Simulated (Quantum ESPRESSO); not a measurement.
# Li₃ClO: infrared lines

Li₃ClO in the cubic space group Pm3̄m, with a = 3.833 Å. Zone-centre modes computed with PBEsol in Quantum ESPRESSO (a plane-wave cutoff of 980 eV and 6 × 6 × 6 k-points), at the computed lattice constants. Each line is drawn with a width of 6 cm⁻¹, chosen for the plot; the lines are those of transverse modes, and the longitudinal ones of polar modes lie higher.

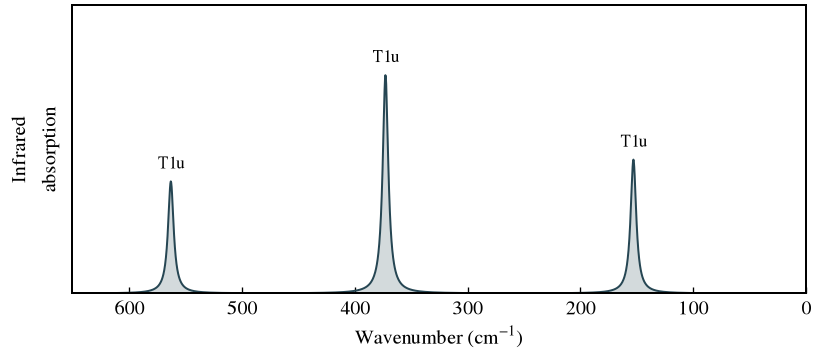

Of the 15 modes at the zone centre three are acoustic. The other 12 lie at four frequencies. In the infrared spectrum the T1u mode at 372.8 cm⁻¹ is the strongest.

Wall times in the study that this comes from, which may hold more runs than are used here (PBEsol, Li3ClO, 5 atoms, k-mesh 6×6×6, cutoff 72 Ry), on shared hosts:

| program | run | hardware | wall time |
| --- | --- | --- | --- |
| Quantum ESPRESSO's pw.x | SCF | 4 MPI ranks of Arm Neoverse V2 | 5.3 s |
| Quantum ESPRESSO's ph.x | phonons by linear response | 4 MPI ranks of Arm Neoverse V2 | 2.5 min |
| Quantum ESPRESSO's dynmat.x | zone-centre modes, IR and Raman | 1 thread of Arm Neoverse V2 | 0.47 s |

Each time is that of one step. Some steps read the files of earlier runs, which need not all be listed here.

[This study's Quantum ESPRESSO runs used version 7.5.]
